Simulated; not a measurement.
Single-point calculation of Zr2O

Zr2O (6 atoms in the cell), computed with DFT r2SCAN, scalar-relativistic, plane waves, PAW, no spin polarisation.

The structure derives from a Materials Project entry. It belongs to a series of runs on one base structure; here: atom 1 (Zr) moved by (-0.200, +0.000) A along x and y. Figures and captions count atoms from 1; the log counts them from 0 in places.

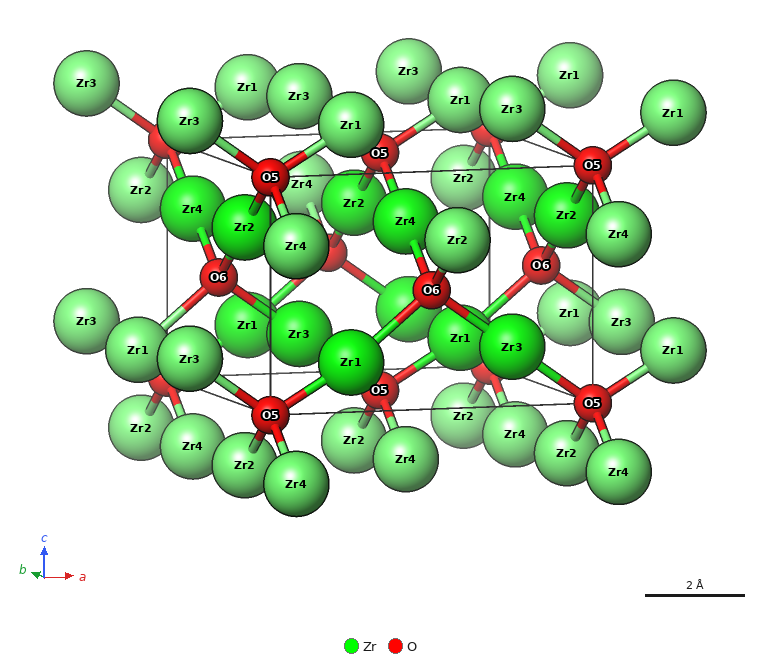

Fig. 1: The structure (ball-and-stick view of the cell 2 times as large as that of the calculation, set on its symmetry axes, seen slightly off an axis; neighbours outside the cell are drawn fainter; atoms are numbered from 1 in the order of the input). An atom can appear more than once, as a periodic image. Near neighbours in the periodic cell (some may lie outside the picture): Zr has 2 O at 1.99 to 2.22 Å; O has 4 Zr at 1.99 to 2.22 Å.

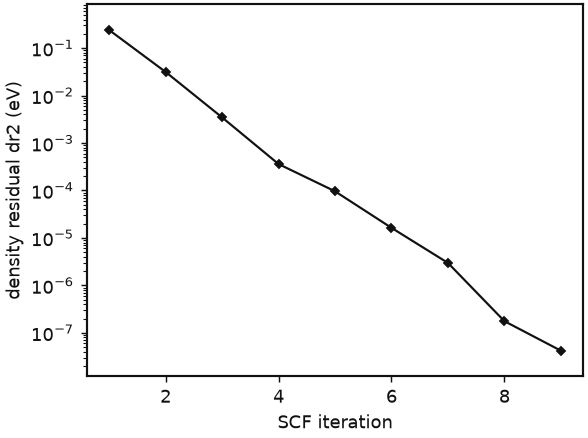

Fig. 2: Convergence of the self-consistent field: density residual dr2 against the SCF iteration. The residual falls at every step.

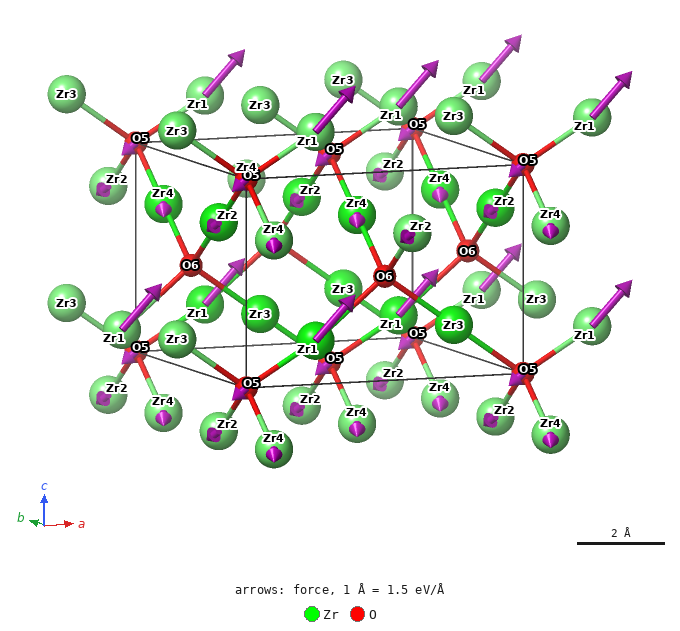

Fig. 3: Forces on the atoms as pink arrows (ball-and-stick view of the cell 2 times as large as that of the calculation, set on its symmetry axes, seen slightly off an axis; neighbours outside the cell are drawn fainter; atoms are numbered from 1 in the order of the input). The largest act on Zr1 (2.15 eV/Å); Zr2, Zr4 (0.73 eV/Å); O5 (0.69 eV/Å). The geometry is not a stationary point of this energy.

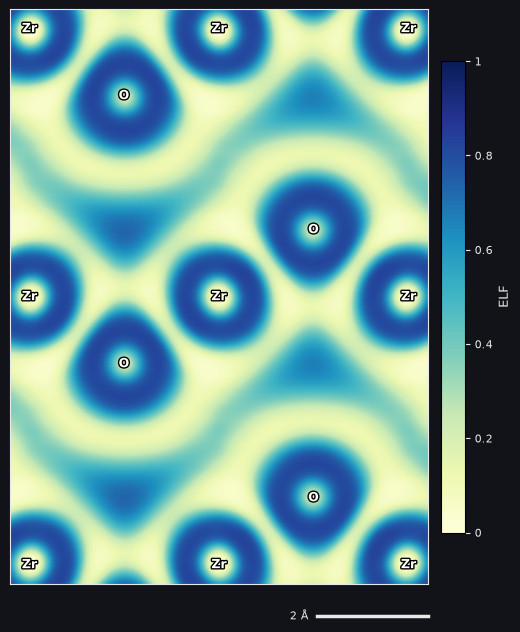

Fig. 4: ELF on the (100) plane of the conventional cell. Zr–O (2.10 Å): the ELF peaks at about 0.80 in the valence shell of O, 0.6 Å from its nucleus, and drops to about 0.20 between the two atoms (no shared pair; the contact is polar).  The strong features right at Zr lie inside the PAW spheres (semicore, d or f shells) and say nothing about bonding. Core electrons are frozen (PAW), so the fields are smoothed inside the atomic spheres.

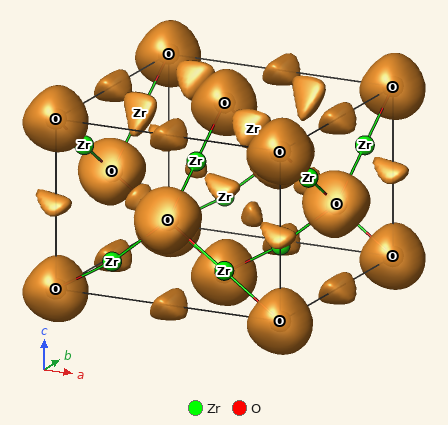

Fig. 5: Isosurface of the electron localisation function at 0.6 (orange), seen at an oblique angle. Only the valence region is drawn (cores and ρ < 0.01 e/Å³ removed). Sticks mark near contacts. The outline is the cell set on symmetry axes. Values along the shortest contacts: Zr–O (1.99 Å): the ELF peaks at about 0.80 in the valence shell of O, 0.6 Å from its nucleus, and drops to about 0.25 between the two atoms; a polar contact without a shared pair, in a metal. Zr–O (2.10 Å): the ELF peaks at about 0.80 in the valence shell of O, 0.6 Å from its nucleus, and drops to about 0.20 between the two atoms; no shared pair; the contact is polar.

These pictures come from the run below.

### Input file
```yaml
crystal:
  lattice:
    - [4.8457251933, 0.0, 0.0]
    - [0.0, 4.8457251933, 0.0]
    - [0.0, 0.0, 4.8457251933]
  atoms:
    - { symbol: Zr, position: [0.208726508, 0.25, 0.75] }
    - { symbol: Zr, position: [0.75, 0.25, 0.25] }
    - { symbol: Zr, position: [0.25, 0.75, 0.25] }
    - { symbol: Zr, position: [0.75, 0.75, 0.75] }
    - { symbol: O, position: [0.0, 0.0, 0.0] }
    - { symbol: O, position: [0.5, 0.5, 0.5] }
basis:
  ecutwfc: 500
kpoints:
  mp_grid: { grid: [10, 10, 10] }
hamiltonian:
  xc: r2scan
scf:
  occupations: { method: gaussian, width: 0.15 }
output:
  forces: true
  stress: true
  eigenvalues: true
  write_density: true
  write_potential: true
  elf: true
  volumetric_format: npy
```

Launched with:
```bash
dft run input.yaml --threads 2 --pin off --max-ram 5120MiB --backend cpu --events-out ev --progress --plain --runs-dir out
```

### The program's output
```
Engine: dft, x86_64-unknown-linux-gnu
Pseudopotentials: kind: paw
Pseudopotential: Zr, paw, valence charge 12, recommended cutoff 500 eV (meta_gga), Zr.paw
Pseudopotential: O, paw, valence charge 6, recommended cutoff 500 eV (meta_gga), O.paw
Functional definition: r2SCAN
  parameter k0 = 0.174
  parameter k1 = 0.065
  parameter a1 = 4.9479
  exchange = r2scan_x(k0 = k0, k1 = k1, a1 = a1)
  correlation = r2scan_c
Crystal: 6 atoms, lattice volume = 113.783 Å³
Basis set: ecut = 500 eV, 2945 PW (Γ), exchange–correlation on 144×144×144 points (64 copies of the dense FFT grid, shifted against one another)
Bands: 36, of which v1, the nominal top of the filled ones, is band 30 counted from 1 (29 counted from 0)
Symmetry: 2 space group operations
Space group: Cm (ITA 8), of the structure as read, at distance tolerance 4.8e-5 Å
k-points: 282 of 1000 (time reversal used)
Non-local potential: Zr, projectors of the file, l = 0: 3, l = 1: 2, l = 2: 2, l = 3: 2
Non-local potential: O, projectors of the file, l = 0: 2, l = 1: 2, l = 2: 1
PAW form: soft (Blöchl's): semilocal exchange-correlation on the pseudo side does not see the compensation charge
PAW frozen core: Zr, regenerated for the run's functional (the file was generated under x = pbe(κ = 0.804, μ = 0.2195149727645171), c = pbe(β = 0.06672455060314922))
PAW frozen core: O, regenerated for the run's functional (the file was generated under x = pbe(κ = 0.804, μ = 0.2195149727645171), c = pbe(β = 0.06672455060314922))
PAW one-centre angular grid: Zr, 590 points (default); XC on 160 Gauss nodes
PAW one-centre angular grid: O, 302 points (default); XC on 160 Gauss nodes
Initial density: superposition of atomic densities (neutral atoms: chi_scale 0, normalization atom), corrected by the library's trained network
Initial wavefunctions: pseudopotential atomic-orbital guess
Functional: x = r2scan, c = r2scan; τ floored in thin density (d = 2e-4 eV/Å³)
SCF iter   1: F=—  HF=-17922.260274 eV  |F-HF|=—  |Δ(HF+E_count)|=         —  Δρ=1.39e-2  dr2=2.40e-1  dr2_τ=2.66e-1  ethr=1.77e-3  ⟨swp⟩=4.2  Hψ=37712  notcnv=0
preconditioner: auto → Kerker (q_TF=auto, 2.452 Å⁻¹)  [metal: Δε(μ)=0.002 eV  Ē_g=5.495 eV  σ=0.150 eV  W_gap=0.01  n_scr=26 (ndim 8)  ℏωp=17.1 eV  f_vac=0.000  D(μ)=8.36/eV (n_scr^D=80)]
SCF iter   2: F=—  HF=-17922.373539 eV  |F-HF|=—  |Δ(HF+E_count)|=   1.13e-1  Δρ=5.86e-3  dr2=3.14e-2  dr2_τ=4.86e-3  ethr=3.99e-4  ⟨swp⟩=2.0  Hψ=17988  notcnv=0  defer=39
SCF iter   3: F=—  HF=-17922.371981 eV  |F-HF|=—  |Δ(HF+E_count)|=   1.56e-3  Δρ=2.51e-3  dr2=3.46e-3  dr2_τ=4.51e-4  ethr=5.23e-5  ⟨swp⟩=2.0  Hψ=16686  notcnv=0  defer=39
SCF iter   4: F=—  HF=-17922.373210 eV  |F-HF|=—  |Δ(HF+E_count)|=   1.23e-3  Δρ=5.83e-4  dr2=3.60e-4  dr2_τ=3.04e-5  ethr=5.76e-6  ⟨swp⟩=2.0  Hψ=14325  notcnv=0  defer=39
SCF iter   5: F=—  HF=-17922.373336 eV  |F-HF|=—  |Δ(HF+E_count)|=   1.26e-4  Δρ=3.02e-4  dr2=9.60e-5  dr2_τ=1.19e-5  ethr=6.00e-7  ⟨swp⟩=2.0  Hψ=14512  notcnv=0  defer=39
SCF iter   6: F=—  HF=-17922.373343 eV  |F-HF|=—  |Δ(HF+E_count)|=   7.94e-6  Δρ=1.02e-4  dr2=1.63e-5  dr2_τ=5.20e-7  ethr=1.60e-7  ⟨swp⟩=2.0  Hψ=14017  notcnv=0  defer=39
SCF iter   7: F=—  HF=-17922.373344 eV  |F-HF|=—  |Δ(HF+E_count)|=   7.21e-7  Δρ=5.22e-5  dr2=2.97e-6  dr2_τ=2.13e-7  ethr=2.71e-8  ⟨swp⟩=2.0  Hψ=14968  notcnv=0  defer=39
SCF iter   8: F=—  HF=-17922.373344 eV  |F-HF|=—  |Δ(HF+E_count)|=   4.57e-8  Δρ=9.17e-6  dr2=1.76e-7  dr2_τ=1.37e-8  ethr=4.95e-9  ⟨swp⟩=2.0  Hψ=15114  notcnv=0  defer=39
SCF iter   9: F=-17922.373344 eV  HF=-17922.373344 eV  |F-HF|=2.39e-8  |Δ(HF+E_count)|=   5.77e-8  Δρ=4.22e-6  dr2=4.20e-8  dr2_τ=5.65e-9  ethr=1.67e-10  ⟨swp⟩=8.8  Hψ=66883  notcnv=0
SCF 1 converged in 9 iterations: F = -17922.373344 eV  dr2 = 4.20e-8
  greatest PAW one-centre occupation: 0.991 electrons in one spin orbital (limit 2), on the Zr atom at site 3 (counted from 0), in its partial waves of l = 1
SCF converged after 9 iterations
Free energy (F): -17922.373344 eV
Harris-Foulkes:  -17922.373344 eV  (|F-HF|=2.39e-8)
Internal energy: -17922.274549 eV  (E = F + TS)
E sigma→0 (E₀):  -17922.323947 eV
Entropy (-TS):   -0.098795 eV (-16.466 meV/atom)
Fermi energy:    12.686923 eV
--- Per-component energies (eV) ---
  E_band       = -507.858055
  E_kinetic    = 1683.711617
  E_local      = -3572.519891  (includes V_loc(G=0)·N_el)
  E_nonlocal   = 410.300308
  E_hartree    = 1178.960316
  E_xc         = -768.396987
  E_vxc        = -1053.691984  (∫ρ·V_xc dr)
  E_paw        = -12203.349949  (= ΣΔE_a)
  E_vpaw       = -396.661927  (= ΣTr[D̂ρ^β])
  E_aug_tail   = 0.002155  (compensation charges beyond the density's cutoff)
  E_vtau       = 63.080699  (kinetic-family band-sum trace: ∫τ·v_τ [+ j·A + Jᵃ·Aᵃ] dr)
  E_ewald      = -4650.259271
  E_core_change = -0.722848  (= ΣΔE_core)
  E_smearing   = -0.098795  (= −TS)
  E_closure    = 0.000000  (closes the sum)
  Σ components = -17922.373344   (vs F -17922.373344, Δ=0.00e0)
--- Forces (eV/Å), atoms counted from 1 ---
  atom   1  Zr     1.54907276     1.05583668    -1.05583668
  atom   2  Zr    -0.38566321     0.24571417     0.56419777
  atom   3  Zr    -0.01935401    -0.25079306     0.25079306
  atom   4  Zr    -0.38566321    -0.56419777    -0.24571417
  atom   5  O     -0.42041657    -0.38539650     0.38539650
  atom   6  O     -0.33795595    -0.10116157     0.10116157
  max |Σ_I F_I| component: 1.98e-5 eV/Å
--- Stress (GPa, compression-positive) ---
        0.602672       0.287437      -0.287437
        0.287437       0.638368      -0.444532
       -0.287437      -0.444532       0.638368
  P = ⅓ Tr σ = 0.6265 GPa (6.265 kbar)
--- Band table (eV; the first three rows and the last of 282) ---
  k-point 0: bands = ["-38.3018", "-38.2114", "-38.1905", "-38.1717", "-16.9605", "-15.7965", "-15.7690", "-15.7644", "-15.7583", "-15.7539", "-15.4575", "-15.4545", "-15.4361", "-15.2952", "-15.2854", "-15.2776", "-9.3920", "-7.1559", "4.7507", "4.7640", "4.8163", "7.3528", "7.3801", "7.4057", "7.8427", "10.7047", "10.7104", "10.9837", "11.0068", "11.0296", "14.3408", "14.4181", "15.2523", "15.3505", "15.3528", "15.3934"]
  k-point 1: bands = ["-38.2994", "-38.2120", "-38.1917", "-38.1723", "-16.9377", "-15.8266", "-15.7692", "-15.7619", "-15.7557", "-15.7415", "-15.4660", "-15.4514", "-15.4349", "-15.3054", "-15.2932", "-15.2819", "-9.3338", "-7.2076", "4.7894", "4.8009", "4.8774", "7.2259", "7.3108", "7.3537", "7.9686", "10.7475", "10.7939", "10.9896", "11.0900", "11.1564", "14.1343", "14.2025", "15.1332", "15.2218", "15.3723", "15.3915"]
  k-point 2: bands = ["-38.2923", "-38.2144", "-38.1952", "-38.1735", "-16.8708", "-15.9188", "-15.7727", "-15.7481", "-15.7286", "-15.7225", "-15.4864", "-15.4497", "-15.4293", "-15.3421", "-15.3070", "-15.2923", "-9.1681", "-7.3571", "4.8832", "4.9389", "5.0357", "6.9787", "7.1055", "7.1987", "8.2654", "10.8998", "10.9367", "11.0270", "11.3706", "11.4747", "13.6449", "13.7250", "14.7345", "14.9896", "15.3917", "15.4391"]
  k-point 281: bands = ["-38.2480", "-38.2197", "-38.2123", "-38.1942", "-16.9930", "-15.9280", "-15.9149", "-15.9143", "-15.5844", "-15.5594", "-15.5566", "-15.3430", "-15.3382", "-15.3236", "-15.3071", "-15.2983", "-9.3694", "-7.1590", "4.9707", "4.9755", "5.0374", "7.1031", "7.1230", "7.1279", "10.0534", "10.0632", "10.1114", "13.0349", "13.1236", "13.3048", "13.3514", "13.3541", "13.9645", "14.0020", "14.0195", "15.5142"]
```

### Summary

| quantity | value |
| --- | --- |
| outcome | converged |
| space group (tolerance 0.01 Å) | Cm (8) |
| electrons treated | 60 |
| free energy | −17922.3733 eV |
| Fermi energy | 12.687 eV |
| gap on the k-point mesh | none (metallic) |
| pressure | 0.63 GPa |
| largest force (length of the vector) | 2.152 eV/Å |
| hardware | 2 threads of Intel Xeon (Granite Rapids), 32 GiB of memory available, shared host |
| wall time | 64 s (CPU time 2.1 min) |
| peak memory | 1.3 GiB |
